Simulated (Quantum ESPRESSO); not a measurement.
# Band extrema and thermoelectric coefficients of Si

Aim: where do the bands of Si have their extrema, how heavy are electrons and holes, and what Seebeck coefficient follows?

Program: Quantum ESPRESSO 7.5. Level of theory: DFT PBEsol, scalar-relativistic, plane waves, GBRV ultrasoft pseudopotentials. Results are calculated unless marked as measured.

The experiments to compare with:

For Si, diamond cubic (unstructured n-type silicon wafer, reference for black silicon, 300 K), “Enhanced near-infrared absorber: two-step fabricated structured black silicon and its device application” (2018, pmc:6179974) gives, by absorptance spectroscopy with Tauc analysis: band gap (indirect optical gap from Tauc plot of Kubelka-Munk function) 1.12 eV [Extrapolated Tauc tangent of Kubelka-Munk function at room temperature; phonon-assisted …].

This is a report of a sequence of runs, with most program output left out.

## Step 1: The starting structure

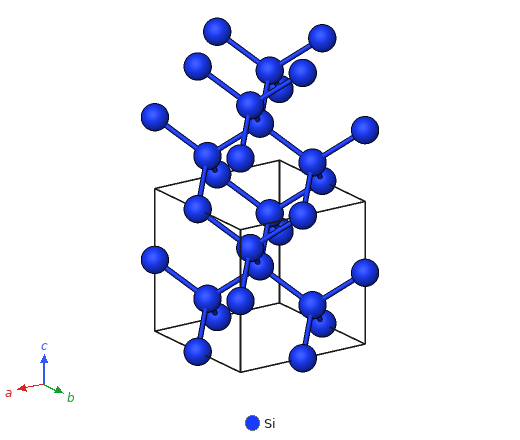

Start, viewed from a free direction; silicon blue. 1×1×2 cells are drawn. This picture shows the conventional cell, with its axes. Some periodic images of atoms are drawn too.

## Step 2: A first look on a coarse mesh

A cheap first run: it tells metal from semiconductor and sets the mesh and the occupations of what follows.

The input, probe.in:

```
 &control
    calculation='scf',
    prefix='x',
    outdir='./tmp',
    pseudo_dir='./pseudo',
    tprnfor=.true.,
    tstress=.true.,
    verbosity='high',
 /
 &system
    ibrav=0,
    nat=2,
    ntyp=1,
    ecutwfc=40.0,
    ecutrho=240.0,
    occupations='smearing',
    smearing='gaussian',
    degauss=0.01,
 /
 &electrons
    conv_thr=1.0d-07,
    mixing_beta=0.7,
    electron_maxstep=100,
 /
ATOMIC_SPECIES
 Si     28.0850  Si.upf
CELL_PARAMETERS angstrom
     0.000000000    2.715500000    2.715500000
     2.715500000    0.000000000    2.715500000
     2.715500000    2.715500000    0.000000000
ATOMIC_POSITIONS crystal
 Si     0.000000000   0.000000000   0.000000000
 Si     0.250000000   0.250000000   0.250000000
K_POINTS automatic
 6 6 6 0 0 0
```

The run is started by

```console
OMP_NUM_THREADS=1 mpirun -n 4 pw.x -nk 4 -in probe.in > probe.out
```

The job ended after 1.6 s (4 MPI ranks of Arm Neoverse V1, shared host; peak memory 0.08 GiB).

Numbers from this step:

* free energy: -260.1152 eV
* energy per atom: -130.0576 eV
* volume per atom: 20.02 Å³
* pressure: 0.132 GPa
* gap on the ground-state mesh: 0.5940 eV

The cell starts near rest (0.1 GPa), and the mesh shows a gap of 0.59 eV.

## Step 3: Relaxation

Band edges move by tens of meV for each per cent of volume, so cell and ions are relaxed before anything is read from the bands.

The input, relax.in:

```
 &control
    calculation='vc-relax',
    prefix='x',
    outdir='./tmp',
    pseudo_dir='./pseudo',
    tprnfor=.true.,
    tstress=.true.,
    forc_conv_thr=2.0d-05,
    etot_conv_thr=1.0d-07,
    nstep=40,
 /
 &system
    ibrav=0,
    nat=2,
    ntyp=1,
    ecutwfc=40.0,
    ecutrho=240.0,
    occupations='fixed',
    nbnd=6,
 /
 &electrons
    conv_thr=1.0d-11,
    mixing_beta=0.7,
    electron_maxstep=100,
 /
 &ions
 /
 &cell
    press_conv_thr=0.1,
 /
ATOMIC_SPECIES
 Si     28.0850  Si.upf
CELL_PARAMETERS angstrom
     0.000000000    2.715500000    2.715500000
     2.715500000    0.000000000    2.715500000
     2.715500000    2.715500000    0.000000000
ATOMIC_POSITIONS crystal
 Si     0.000000000   0.000000000   0.000000000
 Si     0.250000000   0.250000000   0.250000000
K_POINTS automatic
 10 10 10 0 0 0
```

The run is started by

```console
OMP_NUM_THREADS=1 mpirun -n 4 pw.x -nk 4 -in relax.in > relax.out
```

It took 6.8 s on 4 MPI ranks; peak memory 0.08 GiB; 27 s of CPU time.

Little changed from the start: no atom moved by 0.005 Å and no cell edge by 0.1 %.

Numbers from this step:

* free energy: -260.1401 eV
* energy per atom: -130.0701 eV
* volume per atom: 20.04 Å³
* pressure: 0 GPa
* gap on the ground-state mesh: 0.4761 eV

## Step 4: Ground state

The self-consistent density of the unstrained cell, on which its band runs build.

The input, scf.in:

```
 &control
    calculation='scf',
    prefix='x',
    outdir='./tmp',
    pseudo_dir='./pseudo',
    tprnfor=.true.,
    tstress=.true.,
 /
 &system
    ibrav=0,
    nat=2,
    ntyp=1,
    ecutwfc=40.0,
    ecutrho=240.0,
    occupations='fixed',
    nbnd=6,
 /
 &electrons
    conv_thr=1.0d-12,
    mixing_beta=0.7,
    electron_maxstep=100,
 /
ATOMIC_SPECIES
 Si     28.0850  Si.upf
CELL_PARAMETERS angstrom
     0.000000000    2.716060276    2.716060276
     2.716060276    0.000000000    2.716060276
     2.716060276    2.716060276    0.000000000
ATOMIC_POSITIONS crystal
 Si     0.000000000   0.000000000   0.000000000
 Si     0.250000000   0.250000000   0.250000000
K_POINTS automatic
 10 10 10 0 0 0
```

The run is started by

```console
OMP_NUM_THREADS=1 mpirun -n 4 pw.x -nk 4 -in scf.in > scf.out
```

It took 2.6 s on 4 MPI ranks; peak memory 0.08 GiB.

At this level the gap is 0.48 eV on the k-mesh of the self-consistent run, which can miss the band edges.

## Step 5: Band mesh and path

Transport needs the bands over the whole zone. They are solved at fixed density on 18×18×18 points, with empty bands.

The input, nscf.in:

```
 &control
  verbosity = 'high'
    calculation='nscf',
    prefix='x',
    outdir='./tmp',
    pseudo_dir='./pseudo',
 /
 &system
  nbnd = 12
    ibrav=0,
    nat=2,
    ntyp=1,
    ecutwfc=40.0,
    ecutrho=240.0,
    occupations='fixed',
 /
 &electrons
  diago_full_acc = .true.
  diago_thr_init = 1.0d-9
    conv_thr=1.0d-12,
    mixing_beta=0.7,
    electron_maxstep=100,
 /
ATOMIC_SPECIES
 Si     28.0850  Si.upf
CELL_PARAMETERS angstrom
     0.000000000    2.716060276    2.716060276
     2.716060276    0.000000000    2.716060276
     2.716060276    2.716060276    0.000000000
ATOMIC_POSITIONS crystal
 Si     0.000000000   0.000000000   0.000000000
 Si     0.250000000   0.250000000   0.250000000
K_POINTS automatic
 18 18 18 0 0 0
```

The run is started by

```console
OMP_NUM_THREADS=1 mpirun -n 4 pw.x -nk 4 -in nscf.in > nscf.out
```

Wall time 8.4 s (4 MPI ranks); peak memory 0.08 GiB.

This step gave:

| Quantity | Value |
| --- | --- |
| gap on the band mesh | 0.4761 eV |

## Step 6: Bands along a path

The levels are followed along a path through the zone.

A path through the symmetry points, for the eye.

bands.in, as its differences from nscf.in of step 5:

```diff
@@ -2,3 +2,3 @@
   verbosity = 'high'
-    calculation='nscf',
+    calculation='bands',
     prefix='x',
@@ -32,3 +32,12 @@
  Si     0.250000000   0.250000000   0.250000000
-K_POINTS automatic
- 18 18 18 0 0 0
+K_POINTS crystal
+ 50
+   0.000000000  0.000000000  0.000000000 1
+   0.062500000  0.000000000  0.062500000 1
+   0.125000000  0.000000000  0.125000000 1
+   0.187500000  0.000000000  0.187500000 1
+   0.250000000  0.000000000  0.250000000 1
+   0.312500000  0.000000000  0.312500000 1
+   0.375000000  0.000000000  0.375000000 1
+   0.437500000  0.000000000  0.437500000 1
+      [... 42 more points cut here ...]
```

The run is started by

```console
OMP_NUM_THREADS=1 mpirun -n 4 pw.x -nk 4 -in bands.in > bands.out
```

Elapsed: 3 s, on 4 MPI ranks; peak memory 0.08 GiB.

Electronic bands along the path, in eV, zero at the Fermi or highest occupied level of the dense run; v1 is the highest filled band, c1 the lowest empty one:

| point | v3 | v2 | v1 | c1 | c2 | c3 | c4 |
| --- | --- | --- | --- | --- | --- | --- | --- |
| Γ | 0.00 | 0.00 | 0.00 | 2.52 | 2.52 | 2.52 | 3.30 |
| X | -7.83 | -2.87 | -2.87 | 0.60 | 0.60 | 10.05 | 10.05 |
| U | -7.24 | -4.36 | -2.44 | 1.10 | 4.05 | 7.42 | 7.95 |
| jump to K | -7.24 | -4.36 | -2.44 | 1.10 | 4.05 | 7.42 | 7.95 |
| Γ | 0.00 | 0.00 | 0.00 | 2.52 | 2.52 | 2.52 | 3.30 |
| L | -7.01 | -1.20 | -1.20 | 1.46 | 3.28 | 3.28 | 7.52 |
| W | -7.66 | -3.90 | -3.90 | 4.18 | 4.18 | 4.94 | 4.94 |
| X | -7.83 | -2.87 | -2.87 | 0.60 | 0.60 | 10.05 | 10.05 |

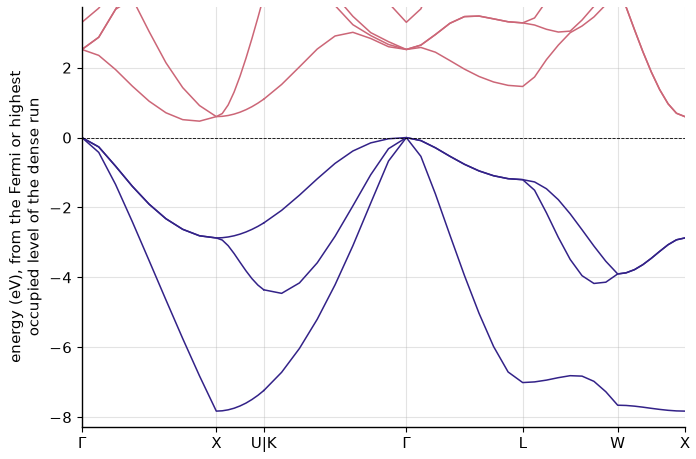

Electronic bands along the path; lines of filled and empty bands in two colours.

On this path the gap is indirect, 0.47 eV, with the valence top at Γ and the conduction bottom between Γ and X. The least direct gap is 2.52 eV.

## Step 7: Locating the extrema

An extremum need not lie on a mesh point. Small steps around each candidate give slope and curvature, and a Newton step moves towards the true extremum.

The input, bands.in:

```
 &control
  verbosity = 'high'
    calculation='bands',
    prefix='x',
    outdir='./tmp',
    pseudo_dir='./pseudo',
 /
 &system
  nbnd = 12
    ibrav=0,
    nat=2,
    ntyp=1,
    ecutwfc=40.0,
    ecutrho=240.0,
    occupations='fixed',
 /
 &electrons
  diago_full_acc = .true.
  diago_thr_init = 1.0d-9
    conv_thr=1.0d-12,
    mixing_beta=0.7,
    electron_maxstep=100,
 /
ATOMIC_SPECIES
 Si     28.0850  Si.upf
CELL_PARAMETERS angstrom
     0.000000000    2.716060276    2.716060276
     2.716060276    0.000000000    2.716060276
     2.716060276    2.716060276    0.000000000
ATOMIC_POSITIONS crystal
 Si     0.000000000   0.000000000   0.000000000
 Si     0.250000000   0.250000000   0.250000000
K_POINTS crystal
 19
   0.000000000  0.444444444  0.444444444 1
   0.000000000  0.468500706  0.468500706 1
   0.024056261  0.444444444  0.468500706 1
   0.024056261  0.468500706  0.444444444 1
   0.017010345  0.461454790  0.478465135 1
  -0.017010345  0.461454790  0.444444444 1
   0.017010345  0.478465135  0.461454790 1
  -0.017010345  0.444444444  0.461454790 1
   0.034020691  0.461454790  0.461454790 1
   0.000000000  0.427434099  0.461454790 1
   0.000000000  0.420388183  0.420388183 1
  -0.024056261  0.444444444  0.420388183 1
  -0.024056261  0.420388183  0.444444444 1
  -0.017010345  0.427434099  0.410423754 1
   0.017010345  0.427434099  0.444444444 1
  -0.017010345  0.410423754  0.427434099 1
   0.017010345  0.444444444  0.427434099 1
  -0.034020691  0.427434099  0.427434099 1
   0.000000000  0.461454790  0.427434099 1
```

Run time: 1.6 s. Hardware: 4 MPI ranks; peak memory 0.08 GiB; 6 s of CPU time.

## Step 8: Search between mesh points

The input, bands.in:

```
 &control
  verbosity = 'high'
    calculation='bands',
    prefix='x',
    outdir='./tmp',
    pseudo_dir='./pseudo',
 /
 &system
  nbnd = 12
    ibrav=0,
    nat=2,
    ntyp=1,
    ecutwfc=40.0,
    ecutrho=240.0,
    occupations='fixed',
 /
 &electrons
  diago_full_acc = .true.
  diago_thr_init = 1.0d-9
    conv_thr=1.0d-12,
    mixing_beta=0.7,
    electron_maxstep=100,
 /
ATOMIC_SPECIES
 Si     28.0850  Si.upf
CELL_PARAMETERS angstrom
     0.000000000    2.716060276    2.716060276
     2.716060276    0.000000000    2.716060276
     2.716060276    2.716060276    0.000000000
ATOMIC_POSITIONS crystal
 Si     0.000000000   0.000000000   0.000000000
 Si     0.250000000   0.250000000   0.250000000
K_POINTS crystal
 19
   0.000000000  0.425271625  0.425271625 1
   0.000000000  0.433290379  0.433290379 1
   0.008018754  0.425271625  0.433290379 1
   0.008018754  0.433290379  0.425271625 1
   0.005670115  0.430941740  0.436611855 1
  -0.005670115  0.430941740  0.425271625 1
   0.005670115  0.436611855  0.430941740 1
  -0.005670115  0.425271625  0.430941740 1
   0.011340230  0.430941740  0.430941740 1
   0.000000000  0.419601510  0.430941740 1
   0.000000000  0.417252871  0.417252871 1
  -0.008018754  0.425271625  0.417252871 1
  -0.008018754  0.417252871  0.425271625 1
  -0.005670115  0.419601510  0.413931395 1
   0.005670115  0.419601510  0.425271625 1
  -0.005670115  0.413931395  0.419601510 1
   0.005670115  0.425271625  0.419601510 1
  -0.011340230  0.419601510  0.419601510 1
   0.000000000  0.430941740  0.419601510 1
```

Elapsed: 1.6 s, on 4 MPI ranks; peak memory 0.09 GiB; 5.9 s of CPU time.

## Step 9: Curvature at the band edges

Central differences along 13 directions give the curvature at each extremum. Two step lengths are used, which the caption names.

The input, bands.in:

```
 &control
  verbosity = 'high'
    calculation='bands',
    prefix='x',
    outdir='./tmp',
    pseudo_dir='./pseudo',
 /
 &system
  nbnd = 12
    ibrav=0,
    nat=2,
    ntyp=1,
    ecutwfc=40.0,
    ecutrho=240.0,
    occupations='fixed',
 /
 &electrons
  diago_full_acc = .true.
  diago_thr_init = 1.0d-9
    conv_thr=1.0d-12,
    mixing_beta=0.7,
    electron_maxstep=100,
 /
ATOMIC_SPECIES
 Si     28.0850  Si.upf
CELL_PARAMETERS angstrom
     0.000000000    2.716060276    2.716060276
     2.716060276    0.000000000    2.716060276
     2.716060276    2.716060276    0.000000000
ATOMIC_POSITIONS crystal
 Si     0.000000000   0.000000000   0.000000000
 Si     0.250000000   0.250000000   0.250000000
K_POINTS crystal
 159
   0.000000000  0.422441539  0.422441539 1
   0.000000000  0.439732516  0.439732516 1
   0.017290977  0.422441539  0.439732516 1
   0.017290977  0.439732516  0.422441539 1
   0.012226567  0.434668106  0.446894673 1
  -0.012226567  0.434668106  0.422441539 1
   0.012226567  0.446894673  0.434668106 1
  -0.012226567  0.422441539  0.434668106 1
      [... 151 more points cut here ...]
```

Run time: 7.5 s. Hardware: 4 MPI ranks; peak memory 0.09 GiB.

Numbers from this step:

- gap: 0.4655 eV
- least direct gap at the extrema: 2.521 eV

Principal masses from central differences at 0.008 and 0.03 1/Å; none where several bands meet, where no mass tensor could be fitted or where the gap at the point is too small for a parabola; 0.04 and 0.08 1/Å away from Γ, extrapolated to zero step, since the plane-wave count jumps with k. Band extrema:

| band | point | k1 | k2 | k3 | valleys in the zone | degeneracy | E - E_VBM (eV) | direct gap there (eV) | m1 (m_e) | m2 (m_e) | m3 (m_e) | DOS mass of one valley (m_e) | conductivity mass (m_e) | non-parabolicity (1/eV) |
| --- | --- | --- | --- | --- | --- | --- | --- | --- | --- | --- | --- | --- | --- | --- |
| conduction | Γ-X 0.84 | 0 | 0.4224 | 0.4224 | 6 | 1 | 0.4655 | 3.242 | 0.189 | 0.189 | 0.941 | 0.323 | 0.258 | - |
| conduction | L | 0 | 0 | 0.5 | 4 | 1 | 1.462 | 2.666 | 0.125 | 0.125 | 1.82 | 0.306 | 0.182 | - |
| valence | Γ | 0 | 0 | 0 | 1 | 3 | 0 | 2.521 | - | - | - | - | - | - |

Cartesian directions of the cell. Directional masses, by row:

| band | point | branch from the edge | offset from the edge (eV) | m along 100 (m_e) | m along 010 (m_e) | m along 001 (m_e) | m along 110 (m_e) | m along 101 (m_e) | m along 011 (m_e) | m along 111 (m_e) |
| --- | --- | --- | --- | --- | --- | --- | --- | --- | --- | --- |
| conduction | Γ-X 0.84 | 1 | 0 | 0.947 | 0.189 | 0.189 | 0.315 | 0.315 | 0.189 | 0.257 |
| conduction | L | 1 | 0 | 0.182 | 0.182 | 0.182 | 0.331 | 0.126 | 0.126 | 0.14 |
| valence | Γ | 1 | 0 | 0.26 | 0.26 | 0.26 | 2.7 | 2.7 | 2.7 | 0.656 |
| valence | Γ | 2 | 0 | 0.26 | 0.26 | 0.26 | 0.26 | 0.26 | 0.26 | 0.656 |
| valence | Γ | 3 | 0 | 0.166 | 0.166 | 0.166 | 0.105 | 0.105 | 0.105 | 0.0936 |

The band alignment (eV, zero at the valence-band maximum):

|  | energy (eV) |
| --- | --- |
| conduction Γ-X 0.84 | 0.47 |
| conduction L | 1.46 |
| valence Γ | 0.00 |
| valence Γ | 0.00 |
| valence Γ | 0.00 |

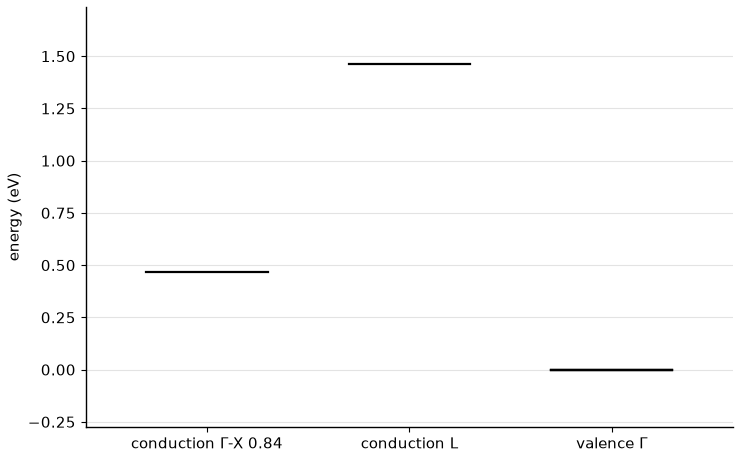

Band alignment.

The refined gap is 0.466 eV, 11 meV under the value on the ground-state mesh, which misses an extremum. The valence top is threefold here, which spin–orbit coupling would split.

(Part 1 of 2 ends here.)

[Launcher and loader lines and one remark on files are left out of these logs.]

[Logs are printed without paths, hosts, clocks, repeated set-up lines and the standing remarks that a program may print on its own settings, such as how far it seeks lower states.]

[Hosts, paths, dates, database ids (printed as entryN), source tags and the programs' standing remarks are cut or masked in the printed files.]
